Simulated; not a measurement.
## ZnSe (Stilleite): lattice thermal conductivity, RTA xx against temperature, fitted and tested on a withheld row

System: ZnSe (Stilleite), 1 Zn and 1 Se in the cell, space group F-43m. Cell as run: a = 3.937, b = 3.937, c = 3.937 Å, angles 60.0, 60.0, 60.0°, 2 atoms. From the study “Heat carried by phonons in ZnSe (Stilleite, F-43m)”.

Method: DFT LDA, scalar-relativistic, plane waves, PAW; PAW set soft_1. Settings shared by all rows: cutoff 420 eV, 12×12×12 k-mesh, fixed occupations, search for lower states off, third order supercell 3×3×3, pair cutoff 4.766 Å, distances inside cutoff 3, atoms in the supercell 54, q-mesh of the transport sums 19×19×19, isotopes natural, dipole term asked on, 6×6×6 q-mesh, PAW set soft 1. The program's warnings: phonon interpolation lacks quadrupole term, rigid motions undeclared and third order batch solves more supercells. A measured thermal conductivity near room temperature is 19 W/m/K (arXiv:1611.05714); the calculated 26.4 W/m/K differs by +39 %. The relaxed cell is 5 % smaller in volume than the database cell, which stiffens most phonons and usually raises κ; no run here tested that. Four-phonon, defect and boundary scattering, which are left out, would lower the calculated value; thermal expansion is left out too. The conductivities include the coherence part between close branches; the shares for grains, isotopes, branches and paths are of the relaxation-time populations alone.

Computed values, one withheld:

| temperature (K) | lattice thermal conductivity, RTA xx (W/m/K) |
| --- | --- |
| 100 | 87.64 |
| 150 | 52.91 |
| 200 | 38.51 |
| 300 | 25.38 |
| 400 | 19.08 |
| 500 | 15.34 |
| 600 | ? |
| 800 | 9.72 |

What lattice thermal conductivity, RTA xx should the row at temperature = 600 K hold? Fit a suitable law to the other rows.

**Law.** When phonons scatter mainly on other phonons, their number grows with T and κ falls roughly as 1/T at high temperature, a straight line of ln κ against ln T. Only rows from 300 K up are used. In symbols, ln κ = c0 + c1 ln T, with lattice thermal conductivity, RTA xx in W/m/K.

**Fit.** Least squares on 4 rows: the means are 6.14863 for ln T and 2.79683 for ln κ; the sums about the means are Sxx = 0.514179 and Sxy = -0.502804. So c1 = Sxy/Sxx = -0.97788 and c0 = 2.79683 − c1 × 6.14863 = 8.8094.

| temperature (K) | ln T | ln κ | computed | fit | computed − fit |
| --- | --- | --- | --- | --- | --- |
| 300 | 5.7038 | 3.2340 | 25.38 | 25.324 | 0.056 |
| 400 | 5.9915 | 2.9486 | 19.08 | 19.114 | -0.034 |
| 500 | 6.2146 | 2.7305 | 15.34 | 15.368 | -0.028 |
| 800 | 6.6846 | 2.2742 | 9.72 | 9.705 | 0.015 |

The exponent is c1 = -0.978, against −1 for the simple law.

**Prediction.** At temperature = 600 K, ln T = 6.3969, the fit gives ln κ = 2.5540, so the law predicts 12.858 W/m/K. The computed value is 12.85 W/m/K, 0.008 below the prediction (0.1 % of it). The row lies between fitted rows, so this is an interpolation.

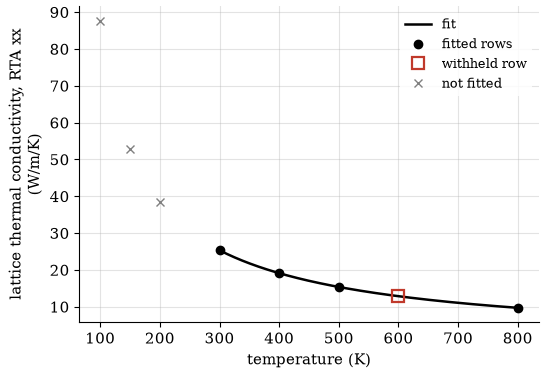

The rows, the fitted law and the withheld row.

Measured cost: 26 min on 1 × NVIDIA GB200 (shared by up to 2 runs) with 18 threads of Arm Neoverse V2, shared host (finite-displacement phonons and thermal conductivity, LDA, ZnSe, 2 atoms in the unit cell, k-mesh 12×12×12, cutoff 420 eV, q-mesh 6×6×6, third-order supercell 3×3×3, dense mesh 19×19×19).

[Hosts, paths, dates, database ids (printed as entryN), source tags and the programs' standing remarks are cut or masked in the printed files.]

[A step with changed settings may run another functional than the one named; its input shows which.]
